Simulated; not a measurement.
# RbScS₂: valence photoemission at four photon energies

RbScS₂ (space group R3̄m, No. 166), a = 3.830 Å and c = 22.656 Å. Calculated with the PBE functional (a plane-wave cutoff of 420 eV and 8 × 8 × 8 k-points); the density of states was taken on 14 × 14 × 14 k-points. Each shell's density of states is weighted with its atomic cross section and its angular factor (unpolarised light, analyser at 45°) and broadened (Gaussian of 0.3 eV, Lorentzian of 0.1 eV growing by 0.05 eV per eV of depth).

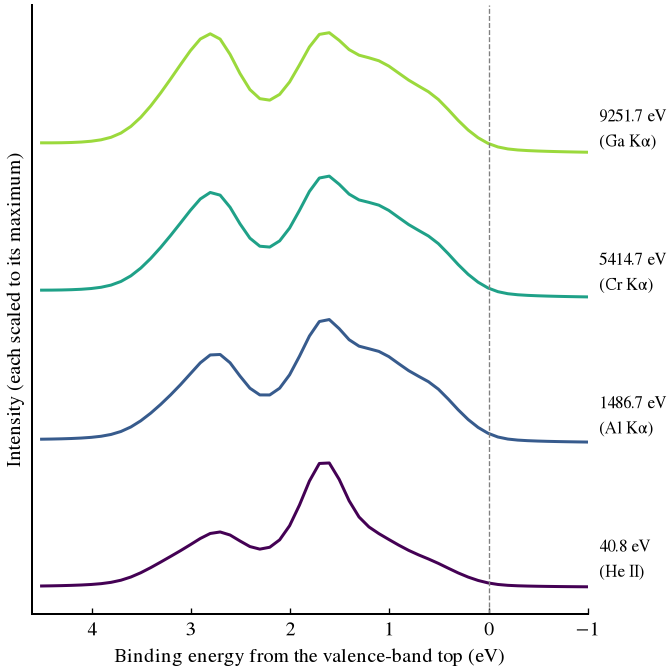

Shares of the plotted intensity:

```
    photon energy  S 3p (%)  Sc 3d (%)  S 3s (%)  Sc 4s (%)
  40.8 eV (He II)        34         64         1          0
1486.7 eV (Al Kα)        88          3         4          2
5414.7 eV (Cr Kα)        75          1        10          5
9251.7 eV (Ga Kα)        66          0        13          7
```

S 3p gives 34 % of the plotted intensity at 40.8 eV and 66 % at 9251.7 eV. Other strong lines lie outside the plot: Rb 4p at 10.3 eV, S 3s at 11.2 eV (with 5414.7 and 9251.7 eV photons), Rb 4s at 26.3 eV (with 5414.7 and 9251.7 eV photons) and Sc 3p at 27.6 eV (with 1486.7 eV photons). With the lifetime broadening chosen here, their tails reach into the plot and count in the shares.

The levels are Kohn–Sham ones, so measured peaks can lie elsewhere, and satellites and background are missing.

The run (SCF, bands and DOS, PBE, RbScS2, 4 atoms, k-mesh 8×8×8, cutoff 420 eV, dense mesh 14×14×14) took 8.7 s on 4 threads of Arm Neoverse V2, shared host.
